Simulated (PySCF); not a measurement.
# RPA@BLYP/6-31G(d) (spherical functions, max memory mb 1860) run of O3 (ozone)

Aim: the vertical singlet–triplet gap of O3 (ozone) at RPA@BLYP/6-31G* (spherical functions, max memory mb 1860), from 2 runs. The job is set up through a Python script.

The calculation is run with PySCF 2.14.0.

## Step 1: Starting point

O3: 3 atoms, total charge 0, spin state singlet. As SMILES, `O=[O+][O-]`. The shape is that of a PBE0-D4/def2-TZVP optimisation.

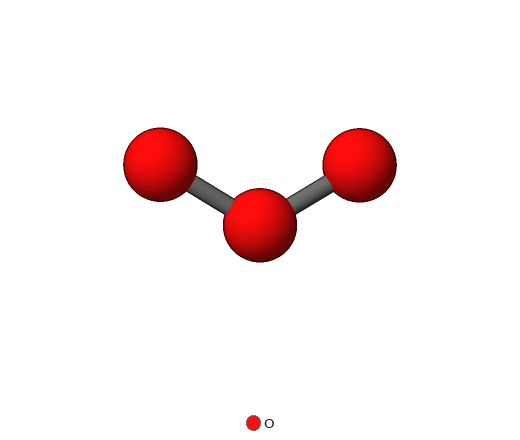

The structure, seen from a chosen angle (oxygen red).

## Step 2: The energy at RPA@BLYP/6-31G(d) (spherical functions, max memory mb 1860)

Input file start.xyz:

```xyz
3
O3
O      0.848700    -0.535900     0.409500
O     -0.228900    -0.317600    -0.159400
O     -0.619800     0.853500    -0.250100
```

Input file run.py:

```python
# O=[O+][O-]
from pyscf import gto, dft
from pyscf.gw.rpa import RPA

system = gto.M(
    atom='start.xyz',
    max_memory=1860,
    charge=0,
    spin=0,
    verbose=4,
    basis='6-31g*',
)

mf = dft.RKS(system, xc='blyp')
mf.grids.level = 0
mf.conv_tol = 1e-10
mf.kernel()
if not mf.converged:
    mf = mf.newton().run(mf.mo_coeff, mf.mo_occ)

rpa = RPA(mf, frozen=3)
rpa.kernel()
e_exx = mf.to_hf().energy_tot(mf.make_rdm1())
energy = e_exx + rpa.e_corr
print('Final energy', energy)
```

Started as:

```sh
$ OMP_NUM_THREADS=1 python run.py
```

The log of the run:

```text
PySCF version 2.14.0

[INPUT] num. atoms = 3
[INPUT] num. electrons = 24
[INPUT] charge = 0
[INPUT] spin (= nelec alpha-beta = 2S) = 0
[INPUT] symmetry False subgroup None
[INPUT] Mole.unit = angstrom
[INPUT] Symbol           X                Y                Z      unit          X                Y                Z       unit  Magmom
[INPUT]  1 O      0.848700000000  -0.535900000000   0.409500000000 AA    1.603810561918  -1.012704230154   0.773842848009 Bohr   0.0
[INPUT]  2 O     -0.228900000000  -0.317600000000  -0.159400000000 AA   -0.432558309913  -0.600177017162  -0.301222344256 Bohr   0.0
[INPUT]  3 O     -0.619800000000   0.853500000000  -0.250100000000 AA   -1.171252252005   1.612881247316  -0.472620503754 Bohr   0.0

nuclear repulsion = 70.6416483617444
number of shells = 18
number of NR pGTOs = 81
number of NR cGTOs = 42
basis = 6-31g*
ecp = {}

******** <class 'pyscf.dft.rks.RKS'> ********
method = RKS
initial guess = minao
damping factor = 0
level_shift factor = 0
DIIS = <class 'pyscf.scf.diis.CDIIS'>
diis_start_cycle = 1
diis_space = 8
diis_damp = 0
SCF conv_tol = 1e-10
SCF conv_tol_grad = None
SCF max_cycles = 50
direct_scf = True
direct_scf_tol = 1e-13
XC library pyscf.dft.libxc version 7.0.0
    S. Lehtola, C. Steigemann, M. J.T. Oliveira, and M. A.L. Marques.,  SoftwareX 7, 1–5 (2018)
XC functionals = blyp
    A. D. Becke.,  Phys. Rev. A 38, 3098 (1988)
    C. Lee, W. Yang, and R. G. Parr.,  Phys. Rev. B 37, 785 (1988)
    B. Miehlich, A. Savin, H. Stoll, and H. Preuss.,  Chem. Phys. Lett. 157, 200 (1989)
radial grids:
    Treutler-Ahlrichs [JCP 102, 346 (1995); DOI:10.1063/1.469408] (M4) radial grids

becke partition: Becke, JCP 88, 2547 (1988); DOI:10.1063/1.454033
pruning grids: <function nwchem_prune>
grids dens level: 0
symmetrized grids: False
atomic radii adjust function: <function treutler_atomic_radii_adjust>
small_rho_cutoff = 0
Set gradient conv threshold to 1e-05
Initial guess from minao.
tot grids = 3264
init E= -226.037157769172
  HOMO = -0.312821085505824  LUMO = -0.207059232641761  gap/eV = 2.87793
cycle= 1 E= -225.30789546326  delta_E= 0.729  |g|= 0.879  |ddm|= 2.35
  HOMO = -0.191401034479036  LUMO = -0.172777452672063  gap/eV = 0.50677
cycle= 2 E= -224.665907878411  delta_E= 0.642  |g|= 2.09  |ddm|= 1.64
  HOMO = -0.24567755711172  LUMO = -0.176182893789005  gap/eV = 1.89105
cycle= 3 E= -225.438989200479  delta_E= -0.773  |g|= 0.106  |ddm|=  1.2
  HOMO = -0.267561954914251  LUMO = -0.198689613491231  gap/eV = 1.87411
cycle= 4 E= -225.440768021341  delta_E= -0.00178  |g|= 0.0404  |ddm|= 0.113
  HOMO = -0.259872590858808  LUMO = -0.190710836491091  gap/eV = 1.88199
cycle= 5 E= -225.440416235122  delta_E= 0.000352  |g|= 0.0566  |ddm|= 0.0576
  HOMO = -0.260101387196515  LUMO = -0.190737444440955  gap/eV = 1.88749
cycle= 6 E= -225.441055393702  delta_E= -0.000639  |g|= 0.0138  |ddm|= 0.0483
  HOMO = -0.260789862217948  LUMO = -0.191473527481089  gap/eV = 1.88619
cycle= 7 E= -225.441095439242  delta_E= -4e-05  |g|= 0.000704  |ddm|= 0.00973
  HOMO = -0.26077052031319  LUMO = -0.191471892540511  gap/eV = 1.88571
cycle= 8 E= -225.441095533714  delta_E= -9.45e-08  |g|= 3.9e-05  |ddm|= 0.000452
  HOMO = -0.260770930457675  LUMO = -0.191473222071626  gap/eV = 1.88569
cycle= 9 E= -225.441095534028  delta_E= -3.14e-10  |g|= 4.29e-06  |ddm|= 4.36e-05
  HOMO = -0.26077097335528  LUMO = -0.191473205072341  gap/eV = 1.88569
cycle= 10 E= -225.441095534031  delta_E= -2.84e-12  |g|= 2.99e-07  |ddm|= 4.05e-06
  HOMO = -0.260770961225539  LUMO = -0.191473203728039  gap/eV = 1.88569
Extra cycle  E= -225.441095534031  delta_E= -2.27e-13  |g|= 2.87e-07  |ddm|= 3.63e-07
converged SCF energy = -225.441095534031
Default auxbasis cc-pvdz-ri is used for O 6-31g*

******** <class 'pyscf.gw.rpa.RPA'> ********
method = RPA
nocc = 9  nmo = 39
frozen orbitals = 3
mem_avail = 1728.42  mem_blk = 0.01  auxlen = 168

******** <class 'pyscf.df.df.DF'> ********
auxbasis = auxmol.basis = {'O': 'cc-pvdz-ri'}
Lowest orbital energy difference:  6.9298e-02
E(RPA) = -225.055648423215  E_corr = -0.834928064676236  E_hf = -224.220720358538
Final energy -225.05320996034652
```

It took 1.6 s on 1 thread of AMD EPYC 7R43 (Zen 3), shared host; peak memory 0.13 GiB.

## Step 3: The triplet

Edit start.xyz of step 2 so:

```diff
@@ -1,3 +1,3 @@
 3
-O3
+
 O      0.848700    -0.535900     0.409500
```

Input file calc.py:

```python
from pyscf import gto, dft
from pyscf.gw.urpa import URPA

mol = gto.Mole()
mol.atom = 'start.xyz'
mol.verbose = 3
mol.max_memory = 1860
mol.basis = '6-31g*'
mol.spin = 2
mol.build()

calc0 = dft.UKS(mol)
calc0.xc = 'blyp'
calc0.grids.level = 0
calc0.conv_tol = 1e-10
calc0.kernel()
if not calc0.converged:
    calc0 = calc0.newton().run(calc0.mo_coeff, calc0.mo_occ)

rpa = URPA(calc0, frozen=3)
rpa.kernel()
e_exx = calc0.to_hf().energy_tot(calc0.make_rdm1())
e_final = e_exx + rpa.e_corr
print('E(%s) = %.9f' % ('BLYP', e_final))
```

Started as:

```sh
$ OMP_NUM_THREADS=1 python calc.py
```

The log of the run:

```text
WARN: HOMO -0.207059232641762 >= LUMO -0.312821085505823

WARN: HOMO -0.18468021972564 >= LUMO -0.200272829156989

WARN: HOMO -0.187563168999654 >= LUMO -0.232590810532359

WARN: HOMO -0.207019908271882 >= LUMO -0.247200387202172

WARN: HOMO -0.206018941881472 >= LUMO -0.245944401590116

WARN: HOMO -0.201293837542389 >= LUMO -0.241588642569242

WARN: HOMO -0.201431706324493 >= LUMO -0.241471279354146

WARN: HOMO -0.201255048711382 >= LUMO -0.241195119913503

WARN: HOMO -0.201351999125568 >= LUMO -0.241257468332392

WARN: HOMO -0.201335861852657 >= LUMO -0.241243210687924

WARN: HOMO -0.201339546646339 >= LUMO -0.241247375775208

WARN: HOMO -0.20133913985867 >= LUMO -0.24124701572978

WARN: HOMO -0.201339255179636 >= LUMO -0.241247220000869

WARN: HOMO -0.201339242253198 >= LUMO -0.241247174308609

WARN: HOMO -0.201339245176848 >= LUMO -0.241247173252011

converged SCF energy = -225.38646984499  <S^2> = 2.0036447  2S+1 = 3.0024288
E(URPA) = -224.999680302854  E_corr = -0.801344681472424  E_hf = -224.198335621382
E(BLYP) = -224.997339023
```

Wall time 1.8 s (1 thread of AMD EPYC 7R43 (Zen 3), shared host); peak memory 0.13 GiB.

## Step 4: Outcome

At RPA@BLYP/6-31G* (spherical functions, max memory mb 1860), 3 core orbitals frozen:

```
                                                             quantity          value
                                                singlet: total energy  -225.05321 Eh
                      singlet: dipole moment (BLYP Kohn–Sham density)         0.60 D
                       singlet: HOMO energy (BLYP Kohn–Sham orbitals)       -7.10 eV
                       singlet: LUMO energy (BLYP Kohn–Sham orbitals)       -5.21 eV
                     singlet: HOMO–LUMO gap (BLYP Kohn–Sham orbitals)        1.89 eV
                            singlet: RPA correlation energy (valence)     -834.9 mEh
                                                triplet: total energy  -224.99734 Eh
                      triplet: dipole moment (BLYP Kohn–Sham density)         0.48 D
triplet: HOMO energy (BLYP Kohn–Sham orbitals) (highest over α and β)       -5.48 eV
                            triplet: RPA correlation energy (valence)     -801.3 mEh
                                                        triplet: ⟨S²⟩          2.004
                     vertical energy of the triplet above the singlet       1.520 eV
```

**Reading.** At this shape the triplet lies 1.52 eV (35 kcal/mol) above the singlet. Mulliken charges (singlet) of the mean-field density run from -0.12 on O1 to +0.23 on O2; they depend strongly on the basis. Mulliken charges (triplet) of the mean-field density run from -0.10 on O1 to +0.20 on O2.
